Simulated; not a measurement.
## Geometry relaxation, with input and output: Al12HC (part 1 of 4)

The run: geometry relaxation of Al12HC (slab, 14 atoms in the cell). Method and program: DFT PBE, scalar-relativistic, plane waves, PAW, PAW set soft_1, spin-polarised.

The structure derives from an entry of the Crystallography Open Database. The input holds or restrains some coordinates. Forces given for the steps count only the free coordinates. Figures and captions count atoms from 1; the log counts them from 0 in places.

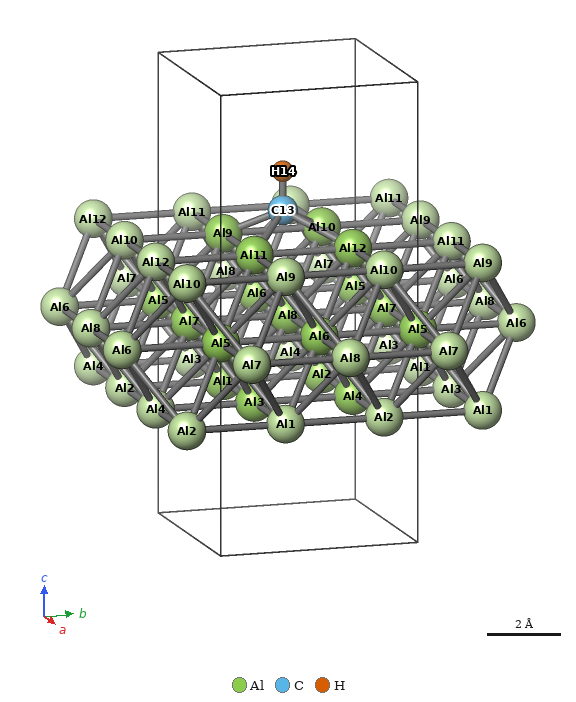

The input geometry (ball-and-stick view of the cell of the calculation, with the vacuum cut short, seen slightly off an axis; neighbours outside the cell are drawn fainter; atoms are numbered from 1 in the order of the input). An atom can appear more than once, as a periodic image.

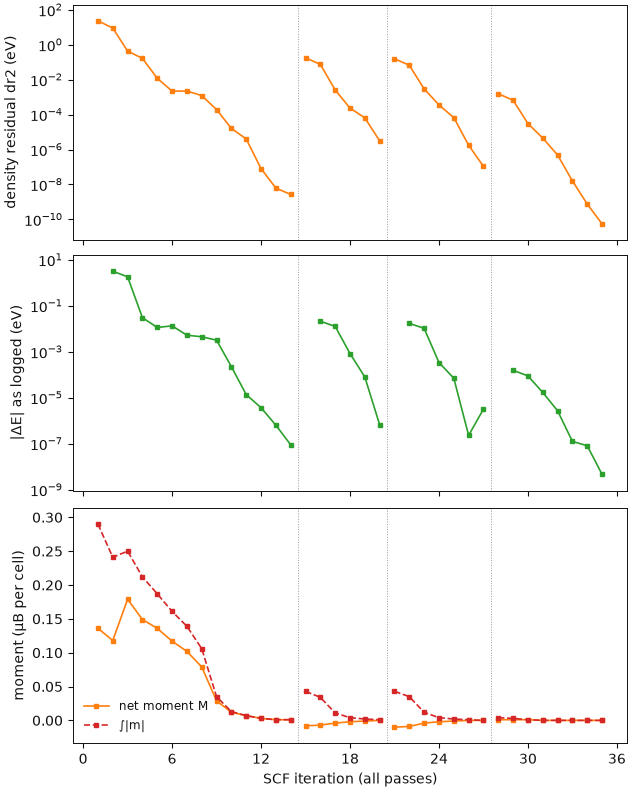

Convergence of the self-consistent field: density residual dr2, size of the energy change and magnetic moment against the SCF iteration. The dotted lines part the SCF passes of the relaxation: geometry steps, rejected trials and re-solves on a re-selected basis. The passes take 14, 6, 7 and 8 iterations. The net moment goes from 0.1 to 0.0 μB per cell, and ∫|m| falls to zero.

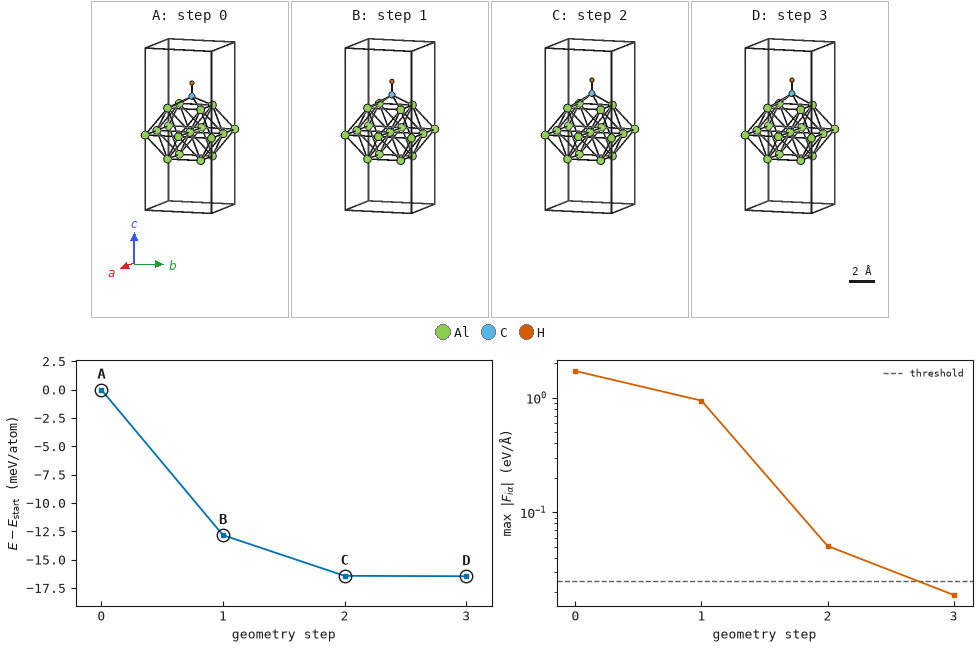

Frames of the restrained relaxation (ball-and-stick view of the cell of the calculation, with the vacuum cut short, seen slightly off an axis) above the curves, on which the letters mark them (the first geometry is step 0 here and step 1 in the log).

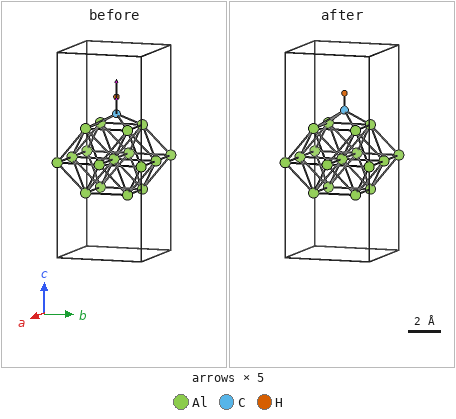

Before (left) and after (right) the restrained relaxation, at one scale (ball-and-stick view of the cell of the calculation, with the vacuum cut short, seen slightly off an axis). The pink arrows give the displacements, magnified 5 times. The largest moves, 0.23 Å, are those of C13 and H14. By element the largest moves are H 0.23 Å, C 0.23 Å. Al stays in place. The lattice vectors keep their values. Among the contacts that change: Al10–C13 1.880 → 1.985 Å, Al11–C13 2.501 → 2.581 Å. Among the angles that change: Al9–C13–Al12 134.0° → 123.9°, Al9–C13–Al10 98.9° → 92.0°, Al9–C13–H14 114.1° → 120.2°. The energy falls by 16.5 meV per atom in 3 geometry steps. Largest force component: 1.7 eV/Å at the start, 0.019 eV/Å at the end. (Atoms are counted from 1 in the order of the input.)

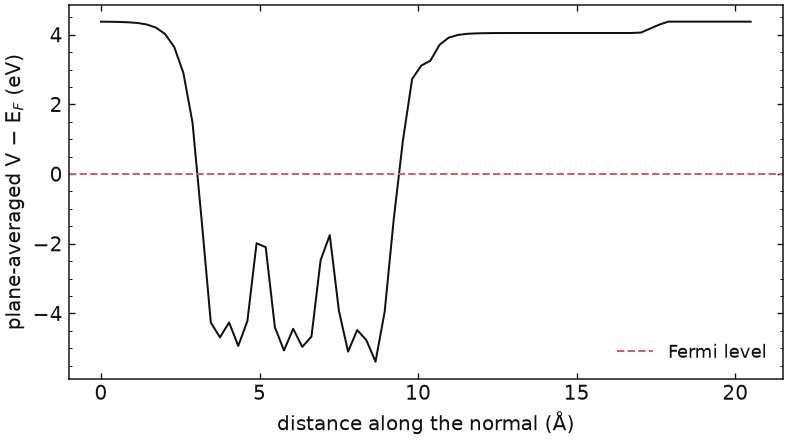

Plane average of the electrostatic potential energy of an electron across the cell, from the Fermi level. The vacuum level lies 4.05 eV above the Fermi level on the upper side and 4.38 eV on the lower.

The input and output of the run follow.

**Input**
```yaml
crystal:
  lattice:
    - [5.7135165837, 0.0, 0.0]
    - [0.0, 5.7135165837, 0.0]
    - [0.0, 0.0, 20.7746954375]
  atoms:
    - { symbol: Al, position: [0.25, 0.25, 0.1925419322] }
    - { symbol: Al, position: [0.25, 0.75, 0.1925419322] }
    - { symbol: Al, position: [0.75, 0.25, 0.1925419322] }
    - { symbol: Al, position: [0.75, 0.75, 0.1925419322] }
    - { symbol: Al, position: [0.0, 0.0, 0.2928971627] }
    - { symbol: Al, position: [0.0, 0.5, 0.2928971627] }
    - { symbol: Al, position: [0.5, 0.0, 0.2928971627] }
    - { symbol: Al, position: [0.5, 0.5, 0.2928971627] }
    - { symbol: Al, position: [0.25, 0.25, 0.3934929136] }
    - { symbol: Al, position: [0.25, 0.75, 0.3934929136] }
    - { symbol: Al, position: [0.75, 0.25, 0.3934929136] }
    - { symbol: Al, position: [0.75, 0.75, 0.3934929136] }
    - { symbol: C, position: [0.4166666667, 0.5, 0.4304150137], spin: 1.0 }
    - { symbol: H, position: [0.4166666667, 0.5, 0.483364045] }
basis:
  ecutwfc: 420
kpoints:
  mp_grid: { grid: [5, 5, 1] }
hamiltonian:
  xc: pbe
  pseudopotentials: { kind: paw, paw: { folder: soft_1 } }
scf:
  occupations: { method: gaussian, width: 0.1 }
output:
  forces: true
  eigenvalues: true
  populations: true
magnetization:
  spin_polarized: true
relax:
  adjacent_minimum: "off"
  f_tol: 0.025
  max_steps: 16
  constraints:
    - { sites: [0, 1, 2, 3, 4, 5, 6, 7, 8, 9, 10, 11] }
    - { sites: [12, 13], fix: xy }
efield:
  axis: 3
  dipole_correction: true
  ramp_width: 0.04
```

Launch command:
```bash
dft run input.yaml --threads 1 --pin off --max-ram 3072MiB --backend cpu --events-out ev --progress --plain --runs-dir out
```

**Log**
```
Engine: dft, aarch64-unknown-linux-gnu
Pseudopotentials: kind: paw
Pseudopotential: Al, paw, valence charge 3, recommended cutoff 420 eV (normal), [file]
Pseudopotential: C, paw, valence charge 4, recommended cutoff 420 eV (normal), [file]
Pseudopotential: H, paw, valence charge 1, recommended cutoff 420 eV (normal), [file]
Functional definition: PBE
  parameter kappa = 0.804
  parameter beta = 0.06672455060314922
  exchange = pbe_x(kappa = kappa, mu = beta*pi^2/3)
  correlation = pbe_c(beta = beta)
Crystal: 14 atoms, lattice volume = 678.175 Å³
Basis set: ecut = 420 eV, 13329 PW (Γ), exchange–correlation on 80×80×288 points (8 copies of the dense FFT grid, shifted against one another)
Bands: 35, of which v1, the nominal top of the filled ones, is band 21 counted from 1 (20 counted from 0)
Symmetry: 2 space group operations
k-points: 9 of 25 (time reversal used)
Non-local potential: Al, projectors of the file, l = 0: 2, l = 1: 2, l = 2: 1
Non-local potential: C, projectors of the file, l = 0: 2, l = 1: 2, l = 2: 1
Non-local potential: H, projectors of the file, l = 0: 2, l = 1: 1
PAW form: soft (Blöchl's): semilocal exchange-correlation on the pseudo side does not see the compensation charge
PAW one-centre angular grid: Al, 110 points (default); XC on 64 Gauss nodes
PAW one-centre angular grid: C, 110 points (default); XC on 64 Gauss nodes
PAW one-centre angular grid: H, 110 points (default); XC on 64 Gauss nodes
Initial density: superposition of atomic densities (neutral atoms: chi_scale 0, normalization atom)
Starting moments: Σ|m| = 1 μB on 1 of 14 sites
Initial wavefunctions: pseudopotential atomic-orbital guess
Functional: x = pbe(κ = 0.804, μ = 0.2195149727645171), c = pbe(β = 0.06672455060314922)
```

The PBE relaxation behind this (14 atoms in its input) took 4 min (wall time) on one thread of Arm Neoverse V2, with a peak memory of 0.91 GiB. The host was shared with other jobs. The program was a development build.
